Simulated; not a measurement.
# Do the potentials matter for GW? WS2 (Tungstenite) at Γ

How far do the atomic datasets move the G0W0 levels of WS2 (Tungstenite)?

Main program and level: unnamed code; G0W0 on PBE, plane waves, several kinds of atomic data.

### Step 1. Starting point

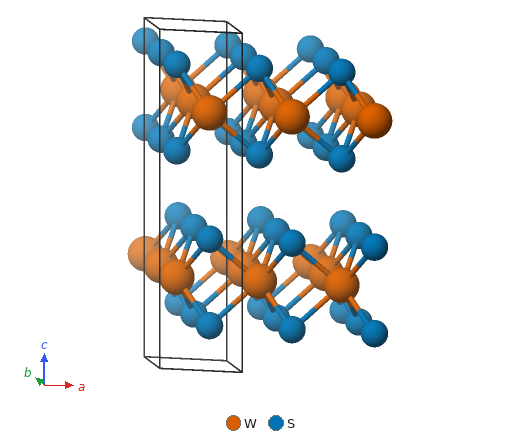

The cell as given, slightly off an axis (tungsten orange, sulfur blue). 3×3×1 cells are drawn.

The cell and positions come from the Crystallography Open Database and are kept as given unless a step says otherwise. Spin-orbit coupling is left out unless a step names it.

### Step 2. PAW set soft_1 data

G0W0 replaces the xc potential by the self-energy, built once from these orbitals. Only a window of levels is corrected, while the sums run over the empty bands that the input names. This step takes PAW set soft_1 files.

This step: G0W0 on PBE, plane waves, PAW; PAW set soft_1.

The input, input.yaml:

```yaml
crystal:
  lattice:
    - [3.1532, 0.0, 0.0]
    - [-1.5766, 2.7307513032, 0.0]
    - [0.0, 0.0, 12.323]
  atoms:
    - { symbol: W, position: [0.3333333333, 0.6666666667, 0.25] }
    - { symbol: W, position: [0.6666666667, 0.3333333333, 0.75] }
    - { symbol: S, position: [0.3333333333, 0.6666666667, 0.6225] }
    - { symbol: S, position: [0.6666666667, 0.3333333333, 0.1225] }
    - { symbol: S, position: [0.3333333333, 0.6666666667, 0.8775] }
    - { symbol: S, position: [0.6666666667, 0.3333333333, 0.3775] }
kpoints:
  mp_grid: { grid: [6, 6, 2] }
hamiltonian:
  xc: pbe
  pseudopotentials: { kind: paw, paw: { folder: soft_1 } }
scf:
  occupations: { method: fixed }
gw:
  n_empty_bands: 442
  ecut_chi: 150.0
  qp_bands: [v6, c3]
  qp_kpoints: [[0, 0, 0]]
  screening: { model: contour_deformation }
```

On the command line:

```console
$ dft run input.yaml --threads 4 --pin off --max-ram 138240MiB --backend cuda --events-out ev --progress --plain --runs-dir out --devices 1 --max-vram 26GiB
```

Numbers of over 12 decimals in the logs are rounded to 6 here.

Log:

```text
GPUs: using 1 of 1 available (devices: 1).
Engine: dft, x86_64-unknown-linux-gnu
Pseudopotentials: kind: paw
Pseudopotential: W, paw, valence charge 14, recommended cutoff 420 eV (normal), soft_1/W.paw
Pseudopotential: S, paw, valence charge 6, recommended cutoff 420 eV (normal), soft_1/S.paw
Functional definition: PBE
  parameter kappa = 0.804
  parameter beta = 0.066725
  exchange = pbe_x(kappa = kappa, mu = beta*pi^2/3)
  correlation = pbe_c(beta = beta)
device memory: the entry about to start is reckoned to put 1.1 GiB on a device that reports 49.6 GiB free (of which the cap on the GPU budget leaves the run 26.0 GiB)
GPU FFT provider: cuFFT
GPU libraries: cuBLAS 13.8.2, cuFFT 12.4.0, cuSOLVER 12.3.4
Crystal: 6 atoms, lattice volume = 106.108 Å³
Basis set: ecut = 420 eV, 2057 PW (Γ)
Bands: 32, of which v1, the nominal top of the filled ones, is band 26 counted from 1 (25 counted from 0)
Symmetry: 24 space group operations
Space group: P63/mmc (ITA 194), of the structure as read, at distance tolerance 4.7e-5 Å
k-points: 14 of 72
Non-local potential: W, projectors of the file, l = 0: 3, l = 1: 2, l = 2: 2, l = 3: 1
Non-local potential: S, projectors of the file, l = 0: 2, l = 1: 2, l = 2: 1
PAW form: soft (Blöchl's): semilocal exchange-correlation on the pseudo side does not see the compensation charge
PAW one-centre angular grid: W, 590 points (default); XC on 64 Gauss nodes
PAW one-centre angular grid: S, 110 points (default); XC on 64 Gauss nodes
Initial density: superposition of atomic densities (chi_scale 0.1, normalization cell, long waves kept (reshape's long-wave potential 0.03 eV rms))
Initial wavefunctions: pseudopotential atomic-orbital guess
GPU buffer pool allocated for 51840 grid points (all kernels)
GPU transforms: local potential and band sums: pruned to the plane-wave sphere, on 24×24×90
Functional: x = pbe(κ = 0.804, μ = 0.219515), c = pbe(β = 0.066725)
SCF iter   1: F=—  HF=-24385.756816 eV  |F-HF|=—  |Δ(HF+E_count)|=         —  Δρ=4.11e-2  dr2=2.89e0  ethr=3.10e-3  ⟨swp⟩=4.8  Hψ=2062  notcnv=0  defer=30
preconditioner: auto → Resta (q_TF=auto, 2.423 Å⁻¹)  ε∞=7.3  [insulator: Δε(μ)=0.943 eV  Ē_g=8.599 eV  n_scr=26 (ndim 8)  ℏωp=21.6 eV  f_vac=0.001  ε∞_Penn≈7.3]
SCF iter   2: F=—  HF=-24385.169505 eV  |F-HF|=—  |Δ(HF+E_count)|=   5.87e-1  Δρ=2.35e-2  dr2=9.62e-1  ethr=3.10e-3  ⟨swp⟩=2.6  Hψ=711  notcnv=0  defer=46
SCF iter   3: F=—  HF=-24384.931562 eV  |F-HF|=—  |Δ(HF+E_count)|=   2.38e-1  Δρ=4.29e-3  dr2=2.07e-2  ethr=1.85e-3  ⟨swp⟩=2.4  Hψ=714  notcnv=0  defer=45
SCF iter   4: F=—  HF=-24384.934695 eV  |F-HF|=—  |Δ(HF+E_count)|=   3.13e-3  Δρ=1.79e-3  dr2=1.06e-2  ethr=3.99e-5  ⟨swp⟩=2.4  Hψ=861  notcnv=0  defer=54
SCF iter   5: F=—  HF=-24384.933549 eV  |F-HF|=—  |Δ(HF+E_count)|=   1.15e-3  Δρ=7.64e-4  dr2=6.07e-4  ethr=2.05e-5  ⟨swp⟩=2.4  Hψ=614  notcnv=0  defer=54
SCF iter   6: F=—  HF=-24384.933941 eV  |F-HF|=—  |Δ(HF+E_count)|=   3.91e-4  Δρ=2.82e-4  dr2=9.91e-5  ethr=1.17e-6  ⟨swp⟩=2.4  Hψ=854  notcnv=0  defer=54
SCF iter   7: F=—  HF=-24384.934049 eV  |F-HF|=—  |Δ(HF+E_count)|=   1.08e-4  Δρ=6.66e-5  dr2=5.95e-6  ethr=1.91e-7  ⟨swp⟩=2.1  Hψ=682  notcnv=0  defer=37
SCF iter   8: F=—  HF=-24384.934063 eV  |F-HF|=—  |Δ(HF+E_count)|=   1.49e-5  Δρ=1.17e-5  dr2=2.56e-7  ethr=1.14e-8  ⟨swp⟩=2.6  Hψ=720  notcnv=0  defer=42
SCF iter   9: F=-24384.934064 eV  HF=-24384.934064 eV  |F-HF|=3.75e-9  |Δ(HF+E_count)|=   4.10e-7  Δρ=1.85e-6  dr2=3.11e-9  ethr=1.92e-10  ⟨swp⟩=7.4  Hψ=1825  notcnv=0
SCF 1 converged in 9 iterations: F = -24384.934064 eV  dr2 = 3.11e-9
[...]
device memory: the entry about to start is reckoned to put 1.2 GiB (of the 1.3 GiB reckoned in all, the device holds 0.1 GiB already) on a device that reports 70.0 GiB free (of which the cap on the GPU budget leaves the run 25.9 GiB)
NSCF: frozen V_eff on 14 k-points, pencils in batches of 32, up to order 128
[...]
device memory: the entry about to start is reckoned to put 6.3 GiB on a device that reports 70.6 GiB free (of which the cap on the GPU budget leaves the run 26.0 GiB)
NSCF: frozen V_eff on 14 k-points
G₀W₀ screening: q 1/14
[... further progress lines ...]
SCF converged after 9 iterations
Free energy (F): -24384.934064 eV
Harris-Foulkes:  -24384.934064 eV  (|F-HF|=3.75e-9)
Internal energy: -24384.934064 eV  (E = F + TS)
E sigma→0 (E₀):  -24384.934064 eV
Fermi energy:    11.718389 eV
--- Per-component energies (eV) ---
  E_band       = -373.047932
  E_kinetic    = 1270.713731
  E_local      = -3399.924290  (includes V_loc(G=0)·N_el)
  E_nonlocal   = 87.793891
  E_hartree    = 1413.582750
  E_xc         = -892.815275
  E_vxc        = -796.131741  (∫ρ·V_xc dr)
  E_paw        = -19589.520236  (= ΣΔE_a)
  E_vpaw       = -362.666196  (= ΣTr[D̂ρ^β])
  E_aug_tail   = 0.000308  (compensation charges beyond the density's cutoff)
  E_ewald      = -3274.764942
  E_smearing   = -0.000000  (= −TS)
  E_closure    = 0.000000  (closes the sum)
  Σ components = -24384.934064   (vs F -24384.934064, Δ=0.00e0)
--- Band table (eV; the first three rows and the last of 14) ---
  k-point 0: bands = [... 22 lower, 9.5279, 10.2043, 10.4927, 11.7184, 14.0298, 14.0298, 14.0403, 14.0403, ... 2 higher]
  k-point 1: bands = [... 22 lower, 9.5011, 9.5011, 11.4003, 11.4003, 14.0224, 14.0224, 14.0224, 14.0224, ... 2 higher]
  k-point 2: bands = [... 22 lower, 9.3944, 10.2555, 10.4571, 10.8777, 13.2886, 13.7264, 13.8864, 13.9626, ... 2 higher]
  k-point 13: bands = [... 22 lower, 8.6085, 8.6085, 11.0667, 11.0667, 13.0204, 13.0204, 14.3033, 14.3033, ... 2 higher]
--- G₀W₀: contour deformation, 7 samples at zero and on the imaginary axis and 2 off it, 72 q-points, 442 empty bands' worth ---
  eigenvalues of the whole cell's RPA ε∞ on this k-mesh (on a slab, of 1 + 4πα/V) = 5.9183, 13.9252, 13.9252; static W/v taken at q = 0 is 0.075064
  bands read: the sum over 468 bands ends inside a degenerate multiplet in 3 slots, whose members it reads at an even weight; the widest, k=1: bands 467 to 470 (counted from 1) at 2/4 each
    ik  band        ε_KS         Σx   Σc(E_QP)       V_xc       Z   E_QP_lin       E_QP  E_QP is
     0    21      9.4744   -20.2523     1.6014   -18.2723  0.7526     9.0932     9.0957  root
     0    22      9.5279   -20.3062     1.5564   -18.3785  0.7534     9.1544     9.1567  root
     0    23      9.5279   -20.3062     1.5564   -18.3785  0.7534     9.1544     9.1567  root
     0    24     10.2043   -18.7935     2.0122   -16.2421  0.7550     9.6602     9.6651  root
     0    25     10.4927   -18.2675     0.9718   -16.9783  0.7506    10.1737    10.1754  root
     0    26     11.7184   -19.4892     0.4280   -18.8031  0.7560    11.4597    11.4603  root
     0    27     14.0298   -13.7537    -4.3699   -18.4034  0.7574    14.3108    14.3096  root
     0    28     14.0298   -13.7537    -4.3699   -18.4034  0.7574    14.3108    14.3096  root
     0    29     14.0403   -13.5974    -4.3802   -18.2515  0.7576    14.3153    14.3141  root
```

Elapsed: 27 s, on 1 × NVIDIA H100 80GB HBM3 (shared by 3 runs) with 4 threads of AMD EPYC 7R13 (Zen 3), shared host; peak memory 1.4 GiB; 23 s of CPU time.

The column dr2 measures how far the density is from self-consistency, as an energy; F and HF (Harris–Foulkes) agree once it is small.

This step gave:

```yaml
bands_summed: 468
rpa_eps_infinity_on_this_mesh_eigenvalues: 5.918, 13.93, 13.93
plane_waves_in_the_screening_matrix: 439
q_points_in_the_mesh: 72
least_direct_g0w0_gap_on_the_computed_points: 2.849 eV
```

### Step 3. Hard PAW data

This step: G0W0 on PBE, plane waves, PAW.

input.yaml, as its differences from that of step 2:

```diff
@@ -16,3 +16,3 @@
   xc: pbe
-  pseudopotentials: { kind: paw, paw: { folder: soft_1 } }
+  pseudopotentials: { kind: paw, source: dft }
 scf:
```

Log:

```text
GPUs: using 1 of 1 available (devices: 1).
[...]
GPU FFT provider: cuFFT
GPU libraries: cuBLAS 13.8.2, cuFFT 12.4.0, cuSOLVER 12.3.4
Crystal: 6 atoms, lattice volume = 106.108 Å³
Basis set: ecut = 760 eV, 5029 PW (Γ)
Bands: 48, of which v1, the nominal top of the filled ones, is band 40 counted from 1 (39 counted from 0)
Symmetry: 24 space group operations
[...]
k-points: 14 of 72
[...]
GPU buffer pool allocated for 128000 grid points (all kernels)
[...]
SCF iter   1: F=—  HF=-39376.194420 eV  |F-HF|=—  |Δ(HF+E_count)|=         —  Δρ=4.14e-2  dr2=3.56e0  ethr=3.10e-3  ⟨swp⟩=5.2  Hψ=2508  notcnv=0  defer=40
[...]
SCF iter   9: F=-39375.321506 eV  HF=-39375.321506 eV  |F-HF|=4.54e-8  |Δ(HF+E_count)|=   1.29e-6  Δρ=4.50e-6  dr2=2.02e-8  ethr=1.25e-10  ⟨swp⟩=10.6  Hψ=3568  notcnv=0
SCF 1 converged in 9 iterations: F = -39375.321506 eV  dr2 = 2.02e-8
[...]
NSCF: frozen V_eff on 14 k-points
[...]
G₀W₀ screening: q 1/14
[... further progress lines ...]
SCF converged after 9 iterations
Free energy (F): -39375.321506 eV
[...]
Internal energy: -39375.321506 eV  (E = F + TS)
E sigma→0 (E₀):  -39375.321506 eV
Fermi energy:    13.324740 eV
[...]
--- Band table (eV; the first three rows and the last of 14) ---
  k-point 0: bands = [... 36 lower, 11.1361, 11.8125, 12.0991, 13.3247, 15.6360, 15.6360, 15.6464, 15.6464, ... 4 higher]
  k-point 1: bands = [... 36 lower, 11.1093, 11.1093, 13.0068, 13.0068, 15.6286, 15.6286, 15.6286, 15.6286, ... 4 higher]
  k-point 2: bands = [... 36 lower, 11.0028, 11.8635, 12.0637, 12.4844, 14.8952, 15.3331, 15.4925, 15.5693, ... 4 higher]
  k-point 13: bands = [... 36 lower, 10.2161, 10.2161, 12.6740, 12.6740, 14.6271, 14.6271, 15.9097, 15.9097, ... 4 higher]
[...]
0    35     11.0826   -20.2929     1.6054   -18.3035  0.7526    10.6962    10.6987  root
     0    36     11.1361   -20.3470     1.5602   -18.4100  0.7534    10.7570    10.7594  root
     0    37     11.1361   -20.3470     1.5602   -18.4100  0.7534    10.7570    10.7594  root
     0    38     11.8125   -18.8355     2.0276   -16.2790  0.7554    11.2788    11.2836  root
     0    39     12.0991   -18.2814     0.9669   -16.9832  0.7504    11.7660    11.7678  root
     0    40     13.3247   -19.5011     0.4253   -18.8085  0.7558    13.0568    13.0574  root
     0    41     15.6360   -13.7838    -4.3736   -18.4320  0.7574    15.9119    15.9107  root
     0    42     15.6360   -13.7838    -4.3736   -18.4320  0.7574    15.9119    15.9107  root
     0    43     15.6464   -13.6297    -4.3833   -18.2822  0.7576    15.9167    15.9155  root
```

The job ended after 35 s (1 × NVIDIA H100 80GB HBM3 (shared by 3 runs) with 4 threads; peak memory 1.9 GiB; 38 s of CPU time).

Numbers from this step:

```yaml
bands_summed: 482
rpa_eps_infinity_on_this_mesh_eigenvalues: 5.920, 13.94, 13.94
plane_waves_in_the_screening_matrix: 439
q_points_in_the_mesh: 72
least_direct_g0w0_gap_on_the_computed_points: 2.853 eV
```

### Step 4. Norm-conserving data

This step: G0W0 on PBE, plane waves, norm-conserving pseudopotentials.

input.yaml, as its differences from that of step 3:

```diff
@@ -16,3 +16,3 @@
   xc: pbe
-  pseudopotentials: { kind: paw, source: dft }
+  pseudopotentials: { kind: nc }
 scf:
```

Log:

```text
GPUs: using 1 of 1 available (devices: 1).
[...]
GPU FFT provider: cuFFT
GPU libraries: cuBLAS 13.8.2, cuFFT 12.4.0, cuSOLVER 12.3.4
Crystal: 6 atoms, lattice volume = 106.108 Å³
Basis set: ecut = 1006.821291 eV, 7701 PW (Γ)
Bands: 32, of which v1, the nominal top of the filled ones, is band 26 counted from 1 (25 counted from 0)
Symmetry: 24 space group operations
[...]
k-points: 14 of 72
[...]
0    24     10.2537   -18.7736     2.0256   -16.2290  0.7551     9.7301     9.7347  root
     0    25     10.5486   -18.2216     0.9289   -16.9710  0.7504    10.2250    10.2268  root
     0    26     11.7695   -19.4470     0.3911   -18.7981  0.7558    11.5112    11.5118  root
     0    27     14.0802   -13.7207    -4.3968   -18.4013  0.7573    14.3653    14.3640  root
     0    28     14.0802   -13.7207    -4.3968   -18.4013  0.7573    14.3653    14.3640  root
     0    29     14.0905   -13.5659    -4.4054   -18.2499  0.7575    14.3703    14.3690  root
[key lines of the parts left out:]
SCF converged after 8 iterations
Free energy (F): -5330.637321 eV
Fermi energy:    11.769540 eV
```

Elapsed: 28 s, on 1 × NVIDIA H100 80GB HBM3 (shared by 3 runs) with 4 threads; peak memory 2.2 GiB.

Numbers from this step:

```yaml
bands_summed: 468
rpa_eps_infinity_on_this_mesh_eigenvalues: 5.908, 13.92, 13.92
plane_waves_in_the_screening_matrix: 439
least_direct_g0w0_gap_on_the_computed_points: 2.852 eV
```

### Step 5. All-electron data

This step: G0W0 on PBE, plane waves, all-electron datasets made for the crystal.

input.yaml, as its differences from that of step 4:

```diff
@@ -16,3 +16,3 @@
   xc: pbe
-  pseudopotentials: { kind: nc }
+  pseudopotentials: { kind: all_electron }
 scf:
```

Log:

```text
GPUs: using 1 of 1 available (devices: 1).
[...]
GPU FFT provider: cuFFT
GPU libraries: cuBLAS 13.8.2, cuFFT 12.4.0, cuSOLVER 12.3.4
Crystal: 6 atoms, lattice volume = 106.108 Å³
Basis set: ecut = 3630 eV, 52729 PW (Γ), exchange–correlation on 128×128×486 points (8 copies of the dense FFT grid, shifted against one another)
Bands: 128, of which v1, the nominal top of the filled ones, is band 106 counted from 1 (105 counted from 0)
[...]
0   104     19.3970   -18.8401     2.0027   -16.2874  0.7564    18.8419    18.8471  root
     0   105     19.6855   -18.2764     0.9577   -16.9894  0.7508    19.3544    19.3562  root
     0   106     20.9084   -19.4913     0.4110   -18.8102  0.7564    20.6376    20.6383  root
     0   107     23.2225   -13.7704    -4.3921   -18.4302  0.7581    23.4914    23.4903  root
     0   108     23.2225   -13.7704    -4.3921   -18.4302  0.7581    23.4914    23.4903  root
     0   109     23.2330   -13.6165    -4.4022   -18.2802  0.7583    23.4956    23.4945  root
[key lines of the parts left out:]
SCF converged after 11 iterations
Free energy (F): -921859.979284 eV
Fermi energy:    20.908371 eV
```

Wall time 3.1 min (1 × NVIDIA H100 80GB HBM3 (shared by 3 runs) with 4 threads); peak memory 10 GiB; 5.3 min of CPU time.

Numbers from this step:

- bands summed: 548
- RPA ε∞ on this mesh (eigenvalues): 5.915, 13.93, 13.93
- plane waves in the screening matrix: 439
- least direct G0W0 gap on the computed points: 2.852 eV

### Step 6. The levels at Γ

PBE levels at Γ, in eV from the top filled level at Γ, which need not be the valence top:

| band | PAW set soft_1 | hard PAW | norm-conserving | all-electron |
| --- | --- | --- | --- | --- |
| v6 | -2.244 | -2.242 | -2.241 | -2.237 |
| v5 | -2.191 | -2.189 | -2.187 | -2.184 |
| v4 | -2.191 | -2.189 | -2.187 | -2.184 |
| v3 | -1.514 | -1.512 | -1.516 | -1.511 |
| v2 | -1.226 | -1.226 | -1.221 | -1.223 |
| v1 | 0.000 | 0.000 | 0.000 | 0.000 |
| c1 | 2.311 | 2.311 | 2.311 | 2.314 |
| c2 | 2.311 | 2.311 | 2.311 | 2.314 |
| c3 | 2.322 | 2.322 | 2.321 | 2.325 |

G0W0 levels at Γ, in eV from the top filled level at Γ, which need not be the valence top:

| band | PAW set soft_1 | hard PAW | norm-conserving | all-electron |
| --- | --- | --- | --- | --- |
| v6 | -2.365 | -2.359 | -2.356 | -2.360 |
| v5 | -2.304 | -2.298 | -2.295 | -2.299 |
| v4 | -2.304 | -2.298 | -2.295 | -2.299 |
| v3 | -1.795 | -1.774 | -1.777 | -1.791 |
| v2 | -1.285 | -1.290 | -1.285 | -1.282 |
| v1 | 0.000 | 0.000 | 0.000 | 0.000 |
| c1 | 2.849 | 2.853 | 2.852 | 2.852 |
| c2 | 2.849 | 2.853 | 2.852 | 2.852 |
| c3 | 2.854 | 2.858 | 2.857 | 2.856 |

Times are wall times on 1 × NVIDIA H100 80GB HBM3 (shared by 3 runs) with 4 threads of AMD EPYC 7R13 (Zen 3), shared host, good to a factor of about two.

| data | cutoff (eV) | plane waves | electrons | time | host memory (GiB) |
| --- | --- | --- | --- | --- | --- |
| PAW set soft_1 | 420 | 2057 | 52.0 | 27 s | 1.4 |
| hard PAW | 760 | 5029 | 80.0 | 35 s | 1.9 |
| norm-conserving | 1007 | 7701 | 52.0 | 28 s | 2.2 |
| all-electron | 3630 | 52729 | 212.0 | 3.1 min | 10 |

### Step 7. Summary of results

| Item | Value |
| --- | --- |
| PAW set soft_1 | direct gap at Γ 2.85 eV (start 2.31 eV) |
| hard PAW | direct gap at Γ 2.85 eV (start 2.31 eV) |
| norm-conserving | direct gap at Γ 2.85 eV (start 2.31 eV) |
| all-electron | direct gap at Γ 2.85 eV (start 2.31 eV) |
| settings | 6×6×2 mesh, 442 empty bands, screening to 150 eV |

**Reading.** Against the all-electron run, the direct G0W0 gap at Γ differs by −0.003 eV (PAW set soft_1), +0.001 eV (hard PAW) and +0.0002 eV (norm-conserving), and the starting gap by −0.003, −0.003 and −0.003 eV. The largest difference in any level is +0.02 eV, for v3 on hard PAW data. All runs share mesh, empty bands and screening cutoff, which are modest; harder data converge more slowly in bands, so part of the differences is basis error. The many-body steps are scalar-relativistic: spin-orbit coupling is not in them.

[Paths, hosts, dates, memory and timing lines, banners, echoed tables and standing remarks are left out of the program output.]

[Logs are printed without paths, hosts, clocks, repeated set-up lines and the standing remarks that a program may print on its own settings, such as how far it seeks lower states.]

[Runs of the session that timed out or met a known fault of the program may be left out.]

[Cells called generated may have been cut or substituted from an entry of the Crystallography Open Database or the Materials Project.]

[Hosts, paths, dates, database ids (printed as entryN), source tags and the programs' standing remarks are cut or masked in the printed files.]
